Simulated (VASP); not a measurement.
# A VASP study of FeSi (SCAN): structure first, properties next, part 2 of 9

Aim: relax FeSi with SCAN, compute its properties on that cell and hold them against experiment. Left out of this account: 1 further run (phonons: its modes failed a check). The start is a computed cell from the Materials Project.

VASP 6.6.1, plane waves and PAW; the level of theory is named at each step.

Still holding for the runs below: The magnetic state follows from one typed start and may not be the lowest. The k-mesh is coarse for a metal.

So far: The structure; Full relaxation (SCAN).

## 2. Full relaxation (SCAN) (continued)

Level of this step: SCAN, spin-polarised from a ferromagnetic start; plane waves and PAW (Fe, Si) (VASP).

Step by step:

```csv
step,energy less that of the first step (eV),largest force (eV/Å),pressure (GPa),volume (Å³)
1,0.0000,0.4256,3.19,85.31
2,-0.0162,0.0482,-4.68,87.96
3,-0.0309,0.1868,-1.71,86.91
4,-0.0309,0.2050,-1.32,86.78
5,-0.0409,0.0806,-0.18,86.24
6,-0.0410,0.0773,0.28,86.03
7,-0.0412,0.0780,0.12,86.10
8,-0.0424,0.0343,-0.15,86.14
9,-0.0426,0.0227,-0.23,86.15
10,-0.0427,0.0098,-0.36,86.17
11,-0.0421,0.0114,0.46,85.86
12,-0.0427,0.0046,-0.03,86.05
```

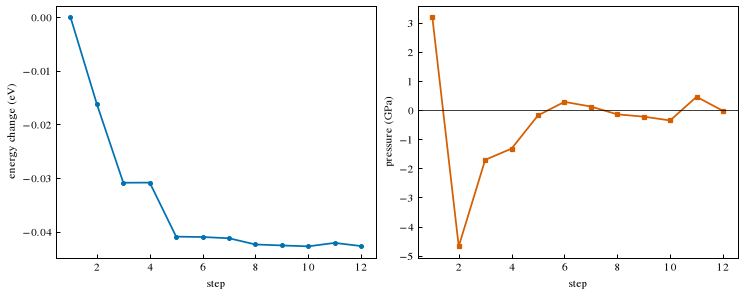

Energy and pressure along the relaxation.

```csv
"conventional cell, symmetrised",before,after,change
a (Å),4.402,4.415,+0.3 %
b (Å),4.402,4.415,+0.3 %
c (Å),4.402,4.415,+0.3 %
volume (Å³/atom),10.66,10.76,+0.9 %
```

The atoms that moved most (Å, as changes of fractional coordinates times the final cell):

```csv
atom,dx,dy,dz,length
Si8,0.016,0.016,0.016,0.027
Si7,-0.016,-0.016,0.016,0.027
Si6,0.016,-0.016,-0.016,0.027
Si5,-0.016,0.016,-0.016,0.027
Fe4,0.014,0.014,0.014,0.024
Fe3,-0.014,-0.014,0.014,0.024
Fe2,0.014,-0.014,-0.014,0.024
Fe1,-0.014,0.014,-0.014,0.024
```

Final coordinates:

```xyz
8
Lattice="4.4148 0.0000 0.0000 0.0000 4.4148 0.0000 0.0000 0.0000 4.4148" Properties=species:S:1:pos:R:3 pbc="T T T"
Fe    3.7962    2.8260    1.5888
Fe    2.8260    1.5888    3.7962
Fe    1.5888    3.7962    2.8260
Fe    0.6186    0.6186    0.6186
Si    0.6851    1.5223    2.8925
Si    1.5223    2.8925    0.6851
Si    2.8925    0.6851    1.5223
Si    3.7298    3.7298    3.7298
```

This step gave:

```
electrons                                         : 48
bands                                             : 43
irreducible k-points                              : 11
symmetry operations                               : 12
free energy (TOTEN)                               : -115.4856 eV
energy at zero smearing                           : -115.4836 eV
Fermi energy                                      : 10.13 eV
pressure                                          : -0.02561 GPa
moment of the cell, from the last line of the log : 4.143 μB
metallic                                          : yes
SCF cycles over all ionic steps                   : 123
```

Spin moment in the PAW sphere by atom:

```csv
atom,spin moment in the PAW sphere (μB)
Fe1,1.21
Fe2,1.21
Fe3,1.21
Fe4,1.21
Si5,-0.09
Si6,-0.09
Si7,-0.09
Si8,-0.09
```

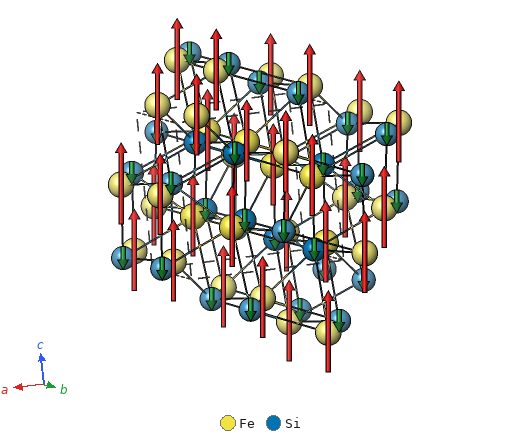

Spin moment in the PAW sphere as arrows, the longest 1.21 μB. Up and down stand for the sign. Arrows give size and sign along the axis of quantisation, drawn up and down the page. Each arrow also spans its atom, so small moments look longer than they are. The two directions have two colours. 1×2×1 cells are drawn. Some periodic images of atoms are drawn too.

It ends with a largest force of 0.005 eV/Å and a pressure of -0.03 GPa.

## 3. Density, ELF and potential (SCAN)

The relaxed cell gets a fresh self-consistent run, on a basis set for its own volume, to fix the density and to check the remaining stress.

INCAR

```
SYSTEM = FeSi
PREC = Accurate
ENCUT = 400
EDIFF = 1E-06
NELM = 100
ISMEAR = 0
SIGMA = 0.05
LREAL = .FALSE.
ALGO = Normal
METAGGA = SCAN
LASPH = .TRUE.
NBANDS = 43
ISPIN = 2
MAGMOM = 3 3 3 3 0 0 0 0
LMAXMIX = 4
LORBIT = 11
LWAVE = .FALSE.
LCHARG = .TRUE.
ISIF = 2
LELF = .TRUE.
LVHAR = .TRUE.
```

POSCAR

```
FeSi
1.0
    4.4148076307      0.0000000000      0.0000000000
    0.0000000000      4.4148076307      0.0000000000
    0.0000000000      0.0000000000      4.4148076307
Fe Si
4 4
Direct
    0.8598900321      0.6401099679      0.3598900321
    0.6401099679      0.3598900321      0.8598900321
    0.3598900321      0.8598900321      0.6401099679
    0.1401099679      0.1401099679      0.1401099679
    0.1551726265      0.3448273735      0.6551726265
    0.3448273735      0.6551726265      0.1551726265
    0.6551726265      0.1551726265      0.3448273735
    0.8448273735      0.8448273735      0.8448273735
```

KPOINTS

```
Automatic mesh
0
Gamma
5 5 5
0 0 0
```

The projector-augmented-wave data sets are Fe and Si (PBE family, release 64).

On the command line:

```console
mpirun -np 4 vasp_std
```

The program printed:

```text
[banner, memory and clock lines left out]
running    4 mpi-ranks, on    1 nodes
 distrk:  each k-point on    4 cores,    1 groups
 distr:  one band on    1 cores,    4 groups

 POSCAR found type information on POSCAR FeSi
 POSCAR found :  2 types and       8 ions
 [... a notice as in an earlier step ...]

 LDA part: xc-table for (None), standard interpolation
|                                                                             |
|           W    W    AA    RRRRR   N    N  II  N    N   GGGG   !!!           |
|           W    W   A  A   R    R  NN   N  II  NN   N  G    G  !!!           |
|           W    W  A    A  R    R  N N  N  II  N N  N  G       !!!           |
|           W WW W  AAAAAA  RRRRR   N  N N  II  N  N N  G  GGG   !            |
|           WW  WW  A    A  R   R   N   NN  II  N   NN  G    G                |
|           W    W  A    A  R    R  N    N  II  N    N   GGGG   !!!           |
|                                                                             |
|     The number of bands has been changed from the values supplied in        |
|     The orbitals not found in the WAVECAR file will be initialized with     |
|     random numbers, which is usually adequate. For correlated               |
|     calculations, however, you should redo the groundstate calculation.     |
|     I found NBANDS = 43. Now, NBANDS = 44.                                  |
|                                                                             |

 POSCAR, INCAR and KPOINTS ok, starting setup
 FFT: planning ... GRIDC
 FFT: planning ... GRID_SOFT
 FFT: planning ... GRID
 WAVECAR not read
 entering main loop
       N       E                     dE             d eps       ncg     rms          rms(c)
DAV:   1     0.261554909434E+03    0.26155E+03   -0.16389E+04  1936   0.103E+03
DAV:   2    -0.984530120450E+02   -0.36001E+03   -0.33385E+03  1948   0.281E+02
DAV:   3    -0.124501410844E+03   -0.26048E+02   -0.24417E+02  2184   0.906E+01
DAV:   4    -0.125324831451E+03   -0.82342E+00   -0.81684E+00  2488   0.160E+01
DAV:   5    -0.125347446155E+03   -0.22615E-01   -0.22598E-01  2404   0.233E+00    0.385E+01
DAV:   6    -0.126936604421E+03   -0.15892E+01   -0.80539E+01  2404   0.125E+02    0.322E+01
DAV:   7    -0.114625311723E+03    0.12311E+02   -0.30823E+01  2352   0.797E+01    0.103E+01
DAV:   8    -0.115667922590E+03   -0.10426E+01   -0.31936E+00  2024   0.882E+00    0.491E+00
DAV:   9    -0.115508241242E+03    0.15968E+00   -0.31590E-01  2808   0.576E+00    0.209E+00
DAV:  10    -0.115489134612E+03    0.19107E-01   -0.77095E-02  2676   0.240E+00    0.837E-01
DAV:  11    -0.115487990543E+03    0.11441E-02   -0.15638E-02  2224   0.812E-01    0.397E-01
DAV:  12    -0.115487149727E+03    0.84082E-03   -0.33642E-03  2316   0.356E-01    0.164E-01
DAV:  13    -0.115487180238E+03   -0.30512E-04   -0.68596E-04  2104   0.176E-01    0.676E-02
DAV:  14    -0.115487156548E+03    0.23690E-04   -0.23717E-04  2052   0.100E-01    0.225E-02
DAV:  15    -0.115487151036E+03    0.55129E-05   -0.55348E-05  2064   0.465E-02    0.131E-02
DAV:  16    -0.115487165520E+03   -0.14485E-04   -0.99717E-06  2160   0.206E-02    0.878E-03
DAV:  17    -0.115487174667E+03   -0.91471E-05   -0.28630E-06  1996   0.104E-02    0.250E-03
DAV:  18    -0.115487177614E+03   -0.29470E-05   -0.48557E-07  1324   0.461E-03    0.108E-03
DAV:  19    -0.115487178235E+03   -0.62049E-06   -0.87359E-08  1120   0.217E-03
   1 F= -.11548718E+03 E0= -.11548520E+03  d E =-.395894E-02  mag=     4.1429
```

The job ended after 39 s (4 MPI ranks of Intel Xeon 6975P-C (Granite Rapids), shared host; peak memory 0.55 GiB).

Parts of OUTCAR (step 3):

```text
  LATTYP: Found a simple cubic cell.
 ALAT       =     4.4148076307

 Found     11 irreducible k-points:

   k-points           NKPTS =     11   k-points in BZ     NKDIM =     11   number of bands    NBANDS=     44

   ENCUT  =  400.0 eV  29.40 Ry    5.42 a.u.   7.20  7.20  7.20*2*pi/ulx,y,z

   NELECT =      48.0000    total number of electrons

 E-fermi :  10.1339

 spin component 1
 k-point     1 :       0.0000    0.0000    0.0000
  band No.  band energies     occupation
    ...
     23       8.9623      1.00000
     24       8.9623      1.00000
     25       9.8838      1.00000
     26       9.8839      1.00000
     27       9.8841      1.00000
     28      13.0207      0.00000
     29      13.0208      0.00000
     30      13.0209      0.00000
     31      13.4828      0.00000
     32      13.4829      0.00000
    ...

 k-point     2 :       0.2000    0.0000    0.0000
  band No.  band energies     occupation
    ...
     22       8.8858      1.00000
     23       8.9882      1.00000
     24       9.1655      1.00000
     25       9.6116      1.00000
     26       9.7524      1.00000
     27      10.6475      0.00000
     28      12.1539      0.00000
     29      12.2552      0.00000
     30      12.5357      0.00000
     31      12.8098      0.00000
    ...

 k-point     3 :       0.4000    0.0000    0.0000
  band No.  band energies     occupation
    ...
     22       8.7447      1.00000
     23       9.1201      1.00000
     24       9.1237      1.00000
     25       9.4405      1.00000
     26       9.4704      1.00000
     27      11.0634      0.00000
     28      11.4223      0.00000
     29      11.7718      0.00000
     30      11.9120      0.00000
     31      14.1027      0.00000
    ...

 k-point     4 :       0.2000    0.2000    0.0000
  band No.  band energies     occupation
    ...
     22       8.7307      1.00000
     23       8.9288      1.00000
     24       9.1364      1.00000
     25       9.4783      1.00000
     26       9.8050      1.00000
     27      10.7525      0.00000
     28      12.0415      0.00000
     29      12.1992      0.00000
     30      12.5075      0.00000
     31      12.9176      0.00000
    ...

  Total       -0.0107336     -0.0107336     -0.0107336     -0.0000000      0.0000000      0.0000000
  in kB       -0.1998569     -0.1998569     -0.1998569     -0.0000000      0.0000000      0.0000000
  external PRESSURE =      -0.1998569 kB  Pullay stress =       0.0000000 kB

  energy-cutoff  :      400.00
  volume of cell :       86.05
      direct lattice vectors                 reciprocal lattice vectors
     4.414807631  0.000000000  0.000000000     0.226510436  0.000000000  0.000000000
     0.000000000  4.414807631  0.000000000     0.000000000  0.226510436  0.000000000
     0.000000000  0.000000000  4.414807631     0.000000000  0.000000000  0.226510436

 POSITION                                       TOTAL-FORCE (eV/Angst)
 -----------------------------------------------------------------------------------
      3.79625      2.82596      1.58885         0.002669     -0.002669      0.002669
      2.82596      1.58885      3.79625        -0.002669      0.002669      0.002669
      1.58885      3.79625      2.82596         0.002669      0.002669     -0.002669
      0.61856      0.61856      0.61856        -0.002669     -0.002669     -0.002669
      0.68506      1.52235      2.89246         0.000680     -0.000680      0.000680
      1.52235      2.89246      0.68506        -0.000680      0.000680      0.000680
      2.89246      0.68506      1.52235         0.000680      0.000680     -0.000680
      3.72975      3.72975      3.72975        -0.000680     -0.000680     -0.000680
 -----------------------------------------------------------------------------------
    total drift:                               -0.000006     -0.000001     -0.000000

  FREE ENERGIE OF THE ION-ELECTRON SYSTEM (eV)
  ---------------------------------------------------
  free  energy   TOTEN  =      -115.4871782346 eV

  energy  without entropy=     -115.4832192909  energy(sigma->0) =     -115.48519876

 total charge
# of ion       s       p       d       tot
------------------------------------------
    1        0.465   0.693   6.566   7.723
    2        0.465   0.693   6.566   7.723
    3        0.465   0.693   6.566   7.723
    4        0.465   0.693   6.566   7.723
    5        0.730   0.920   0.000   1.651
    6        0.730   0.920   0.000   1.651
    7        0.730   0.920   0.000   1.651
    8        0.730   0.920   0.000   1.651
--------------------------------------------------
tot          4.780   6.453  26.263  37.495

 magnetization (x)
# of ion       s       p       d       tot
------------------------------------------
    1        0.008  -0.002   1.201   1.207
    2        0.008  -0.002   1.201   1.207
    3        0.008  -0.002   1.201   1.207
    4        0.008  -0.002   1.201   1.207
    5       -0.021  -0.066   0.000  -0.087
    6       -0.021  -0.066   0.000  -0.087
    7       -0.021  -0.066   0.000  -0.087
    8       -0.021  -0.066   0.000  -0.087
--------------------------------------------------
tot         -0.053  -0.271   4.806   4.482

[... 4 parts as in an earlier step ...]

[... 10 further parts left out ...]
```

With spin, VASP writes an ELF for each channel.

Numbers from this step:

```yaml
scf_cycles: 19
bands: 44
free_energy_toten: -115.4872 eV
energy_at_zero_smearing: -115.4852 eV
pressure: -0.01999 GPa
```

Valence electrons inside each PAW sphere by angular momentum. Sphere charges, by row:

```csv
atom,s (e),p (e),d (e),tot (e)
Fe1,0.465,0.693,6.566,7.723
Fe2,0.465,0.693,6.566,7.723
Fe3,0.465,0.693,6.566,7.723
Fe4,0.465,0.693,6.566,7.723
Si5,0.73,0.92,0,1.651
Si6,0.73,0.92,0,1.651
Si7,0.73,0.92,0,1.651
Si8,0.73,0.92,0,1.651
```

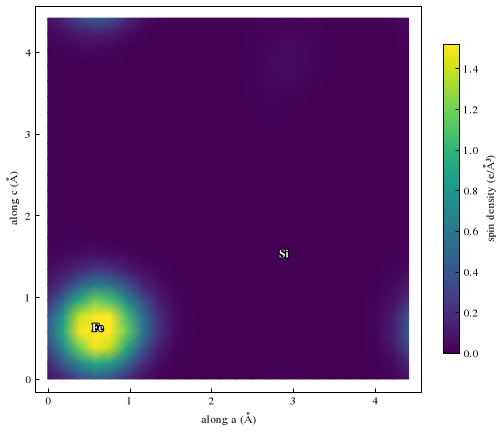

Spin density in the ac plane at fractional y = 0.140, with atoms of Fe and Si within 0.2 Å of it.

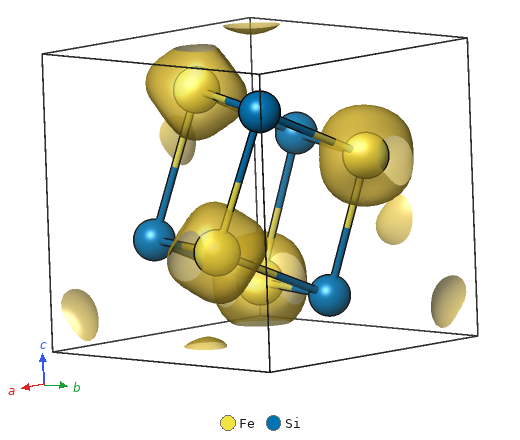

Surface of spin density = 0.21 e/Å³, which holds about 70 % of the integral of its size.

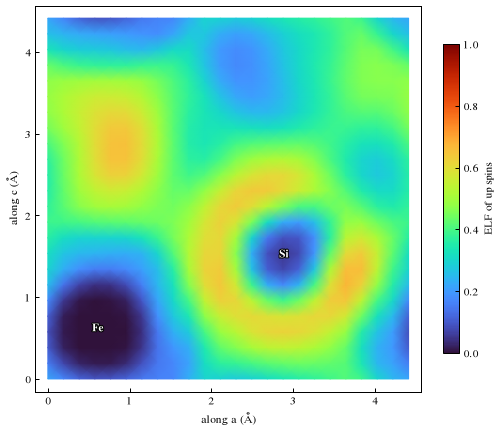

ELF of up spins in the ac plane at fractional y = 0.140, with atoms of Fe and Si within 0.2 Å of it. It is the smooth field of the valence electrons, not physical close to the nuclei.

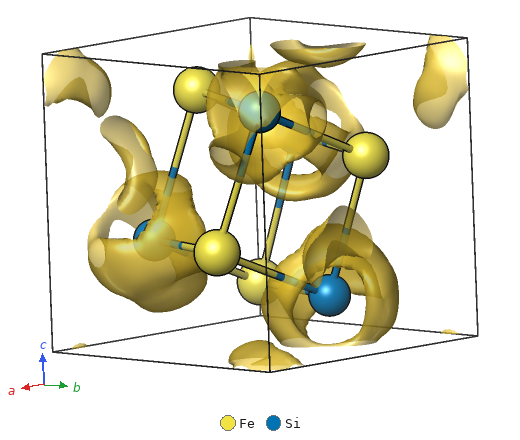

Surface of ELF of up spins = 0.6.

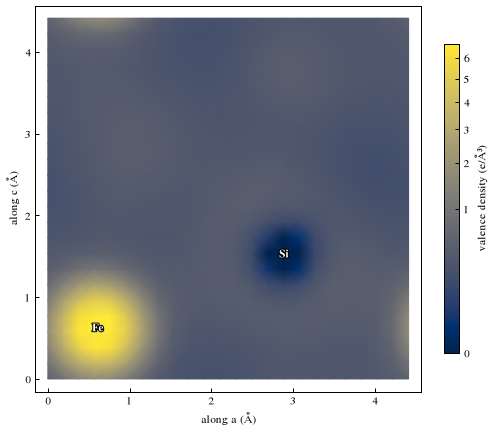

Valence density in the ac plane at fractional y = 0.140, with atoms of Fe and Si within 0.2 Å of it. It is the smooth field of the valence electrons, not physical close to the nuclei. The colour scale is stretched toward low values.

In this run the pressure is -0.02 GPa, small enough to go on.

(Part 2 of 9 ends here.)

[Lines on the potential files, build, host, timing and source positions are cut from VASP's logs without a mark.]

[Logs are printed without paths, hosts, clocks, repeated set-up lines and the standing remarks that a program may print on its own settings, such as how far it seeks lower states.]

[Hosts, paths, dates, database ids (printed as entryN), source tags and the programs' standing remarks are cut or masked in the printed files.]

[A measured line is paired with the nearest computed mode of its activity, which favours agreement.]

[In band tables of VASP the shares of atoms and orbitals are scaled to a sum of 1 inside the atoms' spheres.]
